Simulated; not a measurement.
# Optical response of BiBO4 (model structure), part 2 of 3

Wanted: where BiBO4 (model structure) starts to absorb, how strongly, and its refractive index. The cell was made here by substitution or stacking, whether or not such a phase is known. It was built so: All As replaced by Bi in the I-4 structure of BAsO4.

DFT, PBE, plane-wave PAW, default files, scalar-relativistic, independent-particle optical response without local fields.

So far: The starting structure; Relaxation. The relaxed cell has a = 4.994, c = 7.080 Å (conventional setting).

## 3. Ground state and bands

The self-consistent density comes first; it also tells whether there is a gap, which decides the occupations and the need for a Drude term.

This step: DFT, PBE, plane-wave PAW, default files, scalar-relativistic, ground state.

input.yaml

```yaml
crystal:
  lattice:
    - [-2.4972348471, 2.4972348471, 3.5397941084]
    - [2.4972348471, -2.4972348471, 3.5397941084]
    - [2.4972348471, 2.4972348471, -3.5397941084]
  atoms:
    - { symbol: Bi, position: [0.0, 0.0, 0.0] }
    - { symbol: O, position: [0.0303977527, 0.5428459156, 0.8589913248] }
    - { symbol: O, position: [0.828593572, 0.9696022473, 0.5124481629] }
    - { symbol: O, position: [0.6838545909, 0.171406428, 0.1410086752] }
    - { symbol: O, position: [0.4571540844, 0.3161454091, 0.4875518371] }
    - { symbol: B, position: [0.75, 0.25, 0.5] }
kpoints:
  mp_grid: { grid: [6, 6, 6] }
  band_path:
    path:
      - [[0.0, 0.0, 0.0], [0.5, -0.5, 0.0], [0.5, -0.5, 0.24884721], [0.3744236, -0.3744236, 0.3744236], [0.0, 0.0, 0.0], [0.5, 0.5, -0.5], [0.6255764, 0.3744236, -0.3744236], [0.5, 0.0, 0.0], [0.75, -0.25, -0.25], [0.75115279, 0.24884721, -0.5], [0.5, 0.5, -0.5]]
      - [[0.5, -0.5, 0.0], [0.75, -0.25, -0.25]]
    npoints: 6
scf:
  occupations: { method: fermi_dirac, width: 0.05 }
  n_extra_bands: 10
hamiltonian:
  xc: pbe
  pseudopotentials: { kind: paw }
output:
  forces: true
  stress: true
  populations: true
  write_bands: true
```

Command:

```console
> dft run input.yaml --threads 2 --pin off --max-ram 5120MiB --backend cpu --events-out ev --progress --plain --runs-dir out
```

Numbers of over 12 decimals in the logs are rounded to 6 here.

What it wrote:

```text
[...]
Crystal: 6 atoms, lattice volume = 88.299 Å³
Basis set: ecut = 420 eV, 1759 PW (Γ), exchange–correlation on 72×72×72 points (8 copies of the dense FFT grid, shifted against one another)
Bands: 31, of which v1, the nominal top of the filled ones, is band 21 counted from 1 (20 counted from 0)
Symmetry: 4 space group operations
[...]
k-points: 36 of 216 (time reversal used)
[...]
SCF iter   1: F=—  HF=-14820.043624 eV  |F-HF|=—  |Δ(HF+E_count)|=         —  Δρ=3.60e-3  dr2=3.60e-3  ethr=1.77e-3  ⟨swp⟩=6.0  Hψ=5205  notcnv=0  defer=3
[...]
SCF iter   6: F=-14820.046589 eV  HF=-14820.046589 eV  |F-HF|=1.37e-7  |Δ(HF+E_count)|=   1.21e-6  Δρ=1.18e-5  dr2=4.58e-8  ethr=2.38e-10  ⟨swp⟩=10.1  Hψ=5929  notcnv=0
SCF 1 converged in 6 iterations: F = -14820.046589 eV  dr2 = 4.58e-8
[...]
NSCF: frozen V_eff on 68 k-points
SCF converged after 6 iterations
Free energy (F): -14820.046589 eV
[...]
Internal energy: -14820.046588 eV  (E = F + TS)
E sigma→0 (E₀):  -14820.046588 eV
Entropy (-TS):   -0.000001 eV (-0.000 meV/atom)
Fermi energy:    4.263757 eV
[...]
--- Forces (eV/Å), atoms counted from 1 ---
  atom   1  Bi    -0.00000000    -0.00000000     0.00000000
  atom   2  O     -0.00154230    -0.00022040    -0.00020706
  atom   3  O      0.00022040    -0.00154230     0.00020706
  atom   4  O      0.00154230     0.00022040    -0.00020706
  atom   5  O     -0.00022040     0.00154230     0.00020706
  atom   6  B     -0.00000000     0.00000000     0.00000000
  max |Σ_I F_I| component: 5.55e-17 eV/Å
--- Stress (GPa, compression-positive) ---
        0.025196       0.000017      -0.000000
       -0.000017       0.025196      -0.000000
       -0.000000      -0.000000      -0.043980
  P = ⅓ Tr σ = 0.0021 GPa (0.021 kbar)
--- Band table (eV; the first three rows and the last of 36) ---
  k-point 0: bands = [... 17 lower, 2.7167, 3.0165, 3.0165, 3.3043, 4.7567, 9.8718, 11.4566, 11.4566, ... 6 higher]
  k-point 1: bands = [... 17 lower, 2.7834, 2.9605, 3.0392, 3.2342, 5.0634, 9.8658, 10.7373, 11.4165, ... 6 higher]
  k-point 2: bands = [... 17 lower, 2.7657, 2.9151, 3.1980, 3.4548, 5.3337, 9.7870, 10.2127, 11.2683, ... 6 higher]
  k-point 35: bands = [... 17 lower, 1.9052, 2.8073, 3.4995, 3.4995, 5.6563, 9.2437, 10.2487, 10.2487, ... 6 higher]
--- Löwdin populations: 6 sites ---
  site symbol       q [e]
     0     Bi     13.0339
     1      O      6.5567
     2      O      6.5567
     3      O      6.5567
     4      O      6.5567
     5      B      2.4537
  spilling = 0.006795 (of n_electrons = 42.000000)
```

Wall time 5.1 s (2 threads of Intel Xeon 6975P-C (Granite Rapids), shared host); peak memory 0.46 GiB.

This step gave:

| Item | Value |
| --- | --- |
| free energy | -14820.0466 eV |
| Fermi energy | 4.264 eV |
| gap by band count | 1.144 eV |
| electrons | 42 |
| symmetry operations | 4 |
| pressure | 0.002137 GPa |
| volume | 88.30 Å³ |
| gap on the path | 1.144 eV |
| least direct gap on the path | 1.452 eV |

There is a gap, 1.14 eV on the path, so no carriers' term is needed. The cell is left with a pressure of 0.0 GPa after its relaxation.

Electronic bands along the path, in eV, zero at the Fermi level; v1 is the highest filled band, c1 the lowest empty one:

```
    point     v4     v3     v2     v1    c1    c2    c3    c4
        Γ  -1.55  -1.25  -1.25  -0.96  0.49  5.61  7.19  7.19
        X  -1.61  -1.06  -1.06  -0.65  1.06  5.64  5.65  6.90
        Y  -1.80  -1.39  -0.86  -0.73  1.21  5.07  5.97  6.54
        S  -1.88  -1.56  -0.88  -0.72  1.30  4.97  6.05  6.30
        Γ  -1.55  -1.25  -1.25  -0.96  0.49  5.61  7.19  7.19
        Z  -2.36  -1.46  -0.76  -0.76  1.39  4.98  5.99  5.99
       S1  -1.88  -1.56  -0.88  -0.72  1.30  4.97  6.05  6.30
        N  -1.74  -1.39  -0.96  -0.73  1.02  5.32  6.32  6.81
        P  -1.57  -1.08  -1.05  -0.76  1.15  5.62  5.91  6.36
       Y1  -1.80  -1.39  -0.86  -0.73  1.21  5.07  5.97  6.54
        Z  -2.36  -1.46  -0.76  -0.76  1.39  4.98  5.99  5.99
jump to X  -1.61  -1.06  -1.06  -0.65  1.06  5.64  5.65  6.90
        P  -1.57  -1.08  -1.05  -0.76  1.15  5.62  5.91  6.36
```

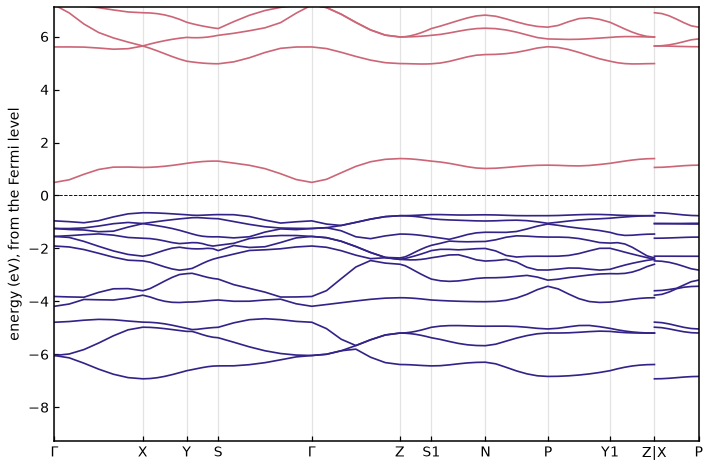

Electronic bands along the path; lines of filled and empty bands in two colours.

## 4. Spectrum

With the density converged, the vertical transitions are summed over the zone.

This step: DFT, PBE, plane-wave PAW, default files, scalar-relativistic, independent-particle optical response without local fields.

input.yaml, the sections that differ from step 3:

```yaml
kpoints:
  mp_grid: { grid: [6, 6, 6] }
scf:
  occupations: { method: fixed }
output:
  optics:
    e_range: [0, 20]
    de: 0.05
    sigma: 0.1
    nscf_kmesh: { grid: [8, 8, 8] }
    bands: auto
# crystal, hamiltonian: as in step 3
```

What it wrote:

```text
[...]
Crystal: 6 atoms, lattice volume = 88.299 Å³
Basis set: ecut = 420 eV, 1759 PW (Γ)
Bands: 27, of which v1, the nominal top of the filled ones, is band 21 counted from 1 (20 counted from 0)
Symmetry: 4 space group operations
[...]
k-points: 36 of 216 (time reversal used)
[...]
SCF iter   1: F=—  HF=-14820.043807 eV  |F-HF|=—  |Δ(HF+E_count)|=         —  Δρ=3.60e-3  dr2=3.60e-3  ethr=1.77e-3  ⟨swp⟩=5.0  Hψ=3760  notcnv=0  defer=141
[...]
SCF iter   9: F=-14820.046724 eV  HF=-14820.046724 eV  |F-HF|=1.09e-11  |Δ(HF+E_count)|=  1.64e-10  Δρ=3.70e-8  dr2=6.51e-13  ethr=1.00e-12  ⟨swp⟩=10.1  Hψ=4240  notcnv=0
SCF 1 converged in 9 iterations: F = -14820.046724 eV  dr2 = 6.51e-13
[...]
output.optics: what the bands over the 101 summed would add to eps1, eps2 and the energy-loss function is held between a lower and an upper bound (5 Lanczos steps). eps1, eps2 and their loss function (loss_summed_bands) are given on every row as the summed bands alone make them. Along an axis, on a row where the two bounds hold the loss function to about 1 % of the greater of itself and 0.5 % of |1/eps|, its cell (loss_completed) is given, with the completed eps1 and eps2 that it is formed of (a cell that is left empty reads nan in the table and null in the record). The two bounds hold it so along every axis on all 401 rows up to 20.000 eV. [rest of the remark cut]
SCF converged after 9 iterations
Free energy (F): -14820.046724 eV
[...]
Internal energy: -14820.046724 eV  (E = F + TS)
E sigma→0 (E₀):  -14820.046724 eV
Fermi energy:    3.612214 eV
[...]
--- Band table (eV; the first three rows and the last of 36) ---
  k-point 0: bands = [... 17 lower, 2.7167, 3.0164, 3.0164, 3.3043, 4.7567, 9.8718, 11.4566, 11.4566, ... 2 higher]
  k-point 1: bands = [... 17 lower, 2.7834, 2.9605, 3.0391, 3.2342, 5.0634, 9.8658, 10.7374, 11.4165, ... 2 higher]
  k-point 2: bands = [... 17 lower, 2.7657, 2.9151, 3.1980, 3.4548, 5.3337, 9.7870, 10.2127, 11.2683, ... 2 higher]
  k-point 35: bands = [... 17 lower, 1.9052, 2.8073, 3.4995, 3.4995, 5.6563, 9.2437, 10.2487, 10.2487, ... 2 higher]
```

Run time: 58 s. Hardware: 2 threads; peak memory 1.8 GiB; 1.9 min of CPU time.

Numbers from this step:

```
electronic dielectric constant ε∞, mean over x, y and z (by symmetry where fewer were run)                                                          : 7.106
absorption onset, first axis (α over 10⁴ cm⁻¹, or the direct gap if that lies higher)                                                               : 1.650 eV
main peak of Im epsilon, first axis                                                                                                                 : 2.046 eV
photocurrent from vertical transitions in a film 500 nm thick on a perfect mirror (two passes), AM1.5G, no front reflection, all carriers collected : 24.84 mA/cm²
least direct gap on the mesh                                                                                                                        : 1.452 eV
bands summed                                                                                                                                        : 101
spectra valid up to                                                                                                                                 : 49.74 eV
program's estimate of the k-sum error in Im epsilon                                                                                                 : 0.2 %
electrons in the f-sum                                                                                                                              : 38.05
```

The Im ε has structure finer than the step of the table below, so its rows give means over 1 eV, whole bins alone (the curve runs from 0 to 20 eV). Peaks (eV: height): E ∥ x or y 2.0: 16.5, 2.4: 12.3, 6.8: 5.97, 10.7: 2.82; E ∥ z 1.9: 24.4, 2.9: 7.28, 7.7: 6.37.

Table of Im ε by photon energy; means over each step:

```
photon energy (eV)  E ∥ x or y   E ∥ z
                 1      5.7e-4  0.0692
                 2        8.35    9.08
                 3        6.61    3.99
                 4        1.51    1.98
                 5       0.211   0.207
                 6        1.34   0.549
                 7        4.21    1.95
                 8        2.66    3.86
                 9        1.34    2.05
                10        1.45   0.687
                11        2.07    1.20
                12        1.91    1.59
                13        2.03    1.90
                14        1.66    1.73
                15        2.20    2.55
                16        1.98    1.99
                17        1.58    1.56
                18        1.14    1.05
                19       0.856   0.908
```

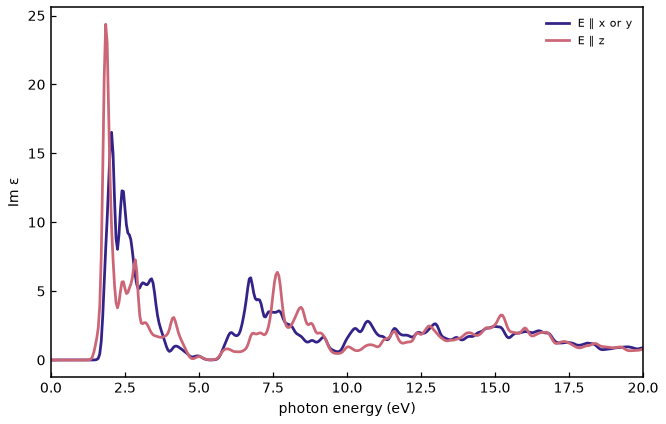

Im ε against photon energy.

Table of Re ε by photon energy:

```
photon energy (eV)  E ∥ x or y  E ∥ z
                 0        7.18   6.95
                 2        12.6  -4.52
                 4      0.0451   2.03
                 6        4.59   2.99
                 8       0.599   1.24
                10        2.78   1.57
                12        1.40   1.96
                14        1.46   1.86
                16       0.679  0.556
                18       0.336  0.495
                20       0.400  0.613
```

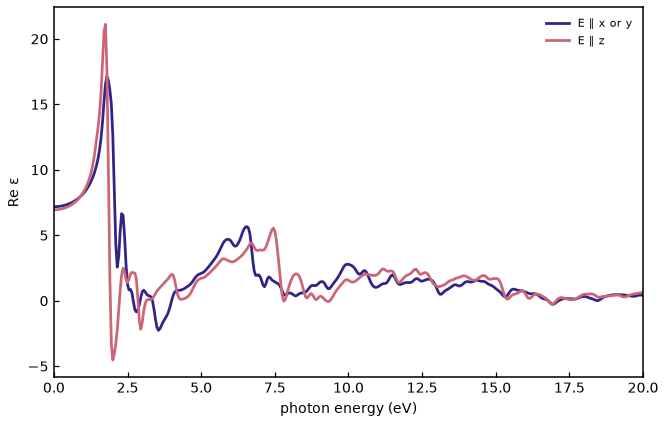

Re ε, plotted against photon energy.

Values under 1 per cm are given as 1. Table of absorption coefficient by photon energy:

```
photon energy (eV)  E ∥ x or y (1/cm)  E ∥ z (1/cm)
              0.00                  1             1
              2.00              3.9e5         6.1e5
              4.00              2.2e5         2.8e5
              6.00              2.5e5         1.4e5
              8.00              8.3e5         6.9e5
             10.00              4.6e5         3.6e5
             12.00              8.1e5         5.3e5
             14.00              8.3e5         8.9e5
             16.00              1.4e6         1.6e6
             18.00              1.2e6         9.9e5
             20.00              1.1e6         8.9e5
```

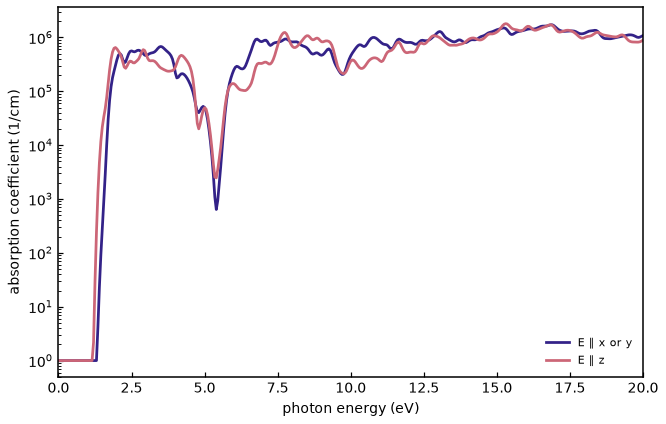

Absorption coefficient, plotted against photon energy.

The loss function −Im 1/ε at q → 0 has structure finer than the step of the table below, so its rows give means over 1 eV, whole bins alone (the curve runs from 0 to 20 eV). Peaks (eV: height): E ∥ x or y 4.0: 1.60, 8.6: 0.560, 13.2: 0.512, 18.6: 1.24; E ∥ z 3.5: 0.498, 4.5: 1.09, 9.4: 1.25, 11.8: 0.351, 13.2: 0.412, 17.8: 1.03, 19.4: 1.14.

The loss function −Im 1/ε at q → 0 by energy loss; means over each step:

```
energy loss (eV)  E ∥ x or y   E ∥ z
               1      5.1e-6  4.5e-4
               2      0.0435  0.0952
               3       0.157   0.286
               4       0.581   0.414
               5      0.0867   0.212
               6      0.0538  0.0524
               7       0.186  0.0833
               8       0.373   0.231
               9       0.434   0.563
              10       0.184   0.321
              11       0.318   0.197
              12       0.326   0.252
              13       0.385   0.330
              14       0.364   0.287
              15       0.390   0.299
              16       0.451   0.475
              17       0.654   0.656
              18       0.852   0.853
              19       0.977   0.953
```

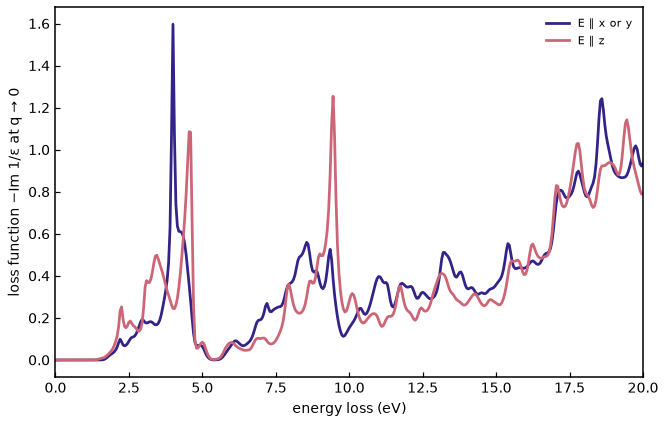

Loss function −Im 1/ε at q → 0, plotted against energy loss.

Table of refractive index n and extinction k by photon energy:

```
photon energy (eV)  n, E ∥ x or y  k, E ∥ x or y  n, E ∥ z  k, E ∥ z
                 0           2.68              0      2.64         0
                 2           4.03           1.90      2.15      3.02
                 4          0.579          0.538      1.59     0.697
                 6           2.18          0.410      1.74     0.228
                 8           1.28           1.02      1.40     0.845
                10           1.73          0.450      1.30     0.359
                12           1.36          0.665      1.47     0.436
                14           1.34          0.586      1.50     0.630
                16           1.19          0.862      1.21     0.956
                18          0.876          0.657     0.890     0.545
                20          0.828          0.535     0.898     0.440
```

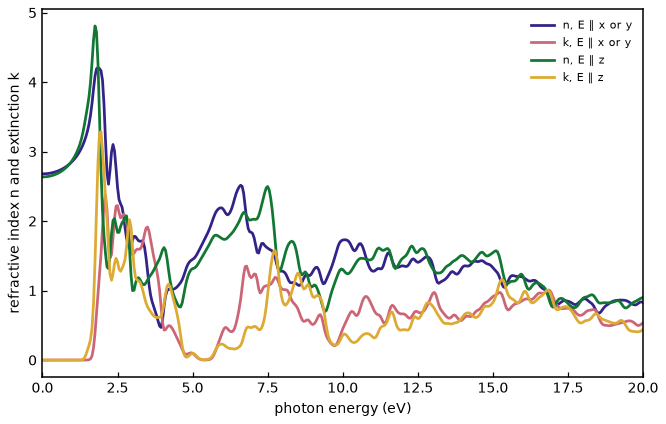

Refractive index n and extinction k against photon energy.

At chosen wavelengths:

```
wavelength (nm)  n xy   k xy  R (%) xy     1/α xy   n z    k z  R (%) z      1/α z
           1550  2.79  0.000      22.3  over 1 mm  2.78  0.000     22.1  over 1 mm
            633  4.14  1.590      42.8      32 nm  2.64  3.241     55.6      16 nm
            450  1.89  2.068      40.1      17 nm  2.05  1.467     28.4      24 nm
            405  1.78  1.546      29.6      21 nm  1.03  1.300     29.2      25 nm
            365  1.63  1.810      36.0      16 nm  1.09  0.905     16.0      32 nm
            248  1.45  0.099       3.5     199 nm  1.32  0.098      2.0     202 nm
            193  2.36  0.494      18.1      31 nm  1.90  0.162      9.9      95 nm
```

At 1064 nm the birefringence n(z) − n(x) is +0.062: the crystal is uniaxial positive at this level.

The f-sum over the summed bands holds 38.0 of the cell's 42 electrons outside the frozen cores. Up to 20 eV the strength has a mean oscillator energy of 6.3 eV, well above the main peak, so higher transitions carry much of it.

[end of part 2 of 3]

[Logs are printed without paths, hosts, clocks, repeated set-up lines and the standing remarks that a program may print on its own settings, such as how far it seeks lower states.]

[Hosts, paths, dates, database ids (printed as entryN), source tags and the programs' standing remarks are cut or masked in the printed files.]
